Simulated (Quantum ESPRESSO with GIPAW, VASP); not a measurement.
# Al2O3 (Corundum): NMR shieldings from two programs

The same structure and functional (PBE) go through two programs with their own PAW files. All values are calculated, scalar-relativistic and without spin-orbit coupling, include the cores, and leave out the macroscopic shape term.

Space group R-3c (No. 167); atoms are numbered in the order of the file.

```
Al O
1.0
     2.38025    1.37424    4.33187
    -2.38025    1.37424    4.33187
     0.00000   -2.74848    4.33187
Al O
4 6
Cartesian
  0.0000 0.0000 11.0743
  0.0000 0.0000 8.4191
  0.0000 0.0000 1.9213
  0.0000 0.0000 4.5765
  -1.6503 -0.1099 5.4148
  0.7300 1.4841 5.4148
  0.9203 -1.3742 5.4148
  1.6503 0.1099 7.5808
  -0.7300 -1.4841 7.5808
  -0.9203 1.3742 7.5808
```

- VASP 6.6.1: LCHIMAG, datasets Al and O (PBE 64), 560 eV, mesh 5×5×5
- gipaw.x (a patched development version of Quantum ESPRESSO): pslibrary recipes Al n and O n, 55 Ry, mesh 5×5×5

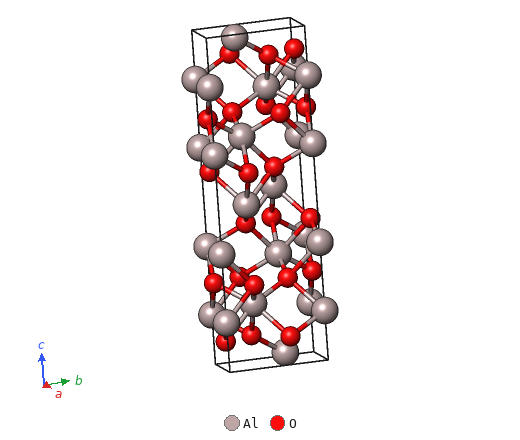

The structure (aluminium light grey, oxygen red). Some periodic images of atoms are drawn too.

**Question.** How far do the isotropic shieldings agree, site by site?

```
site  like atoms  σ VASP (ppm)  σ gipaw.x (ppm)  span VASP  span gipaw.x
 Al1           4         531.4            533.2       12.1          12.0
  O5           6         165.3            169.0        7.7           7.3
```

VASP and gipaw.x, which both use linear response, differ by -3.8 ppm on O5 and by -1.8 ppm on Al1, the extremes here. VASP's shape term for a sphere would add 11.7 ppm to every site.

Measured cost of this study's runs, whether or not they are used above (PBE, Al2O3, 10 atoms, k-mesh 5×5×5), on shared hosts:

| program | run | cutoff | hardware | wall time |
| --- | --- | --- | --- | --- |
| Quantum ESPRESSO's pw.x | SCF | 55 Ry | 4 MPI ranks of Arm Neoverse N1 | 2.4 min |
| Quantum ESPRESSO's gipaw.x | NMR shieldings | 55 Ry | 4 MPI ranks of Arm Neoverse N1 | 10 min |
| VASP | NMR shieldings and field gradients | 560 eV | 4 MPI ranks of AMD EPYC 7R43 (Zen 3) | not given |

Each time is that of one step. Some steps read the files of earlier runs, which need not all be listed here.

[Logs are printed without paths, hosts, clocks, repeated set-up lines and the standing remarks that a program may print on its own settings, such as how far it seeks lower states.]

[Hosts, paths, dates, database ids (printed as entryN), source tags and the programs' standing remarks are cut or masked in the printed files.]

[This study's Quantum ESPRESSO runs used a patched development version (8.0dev).]
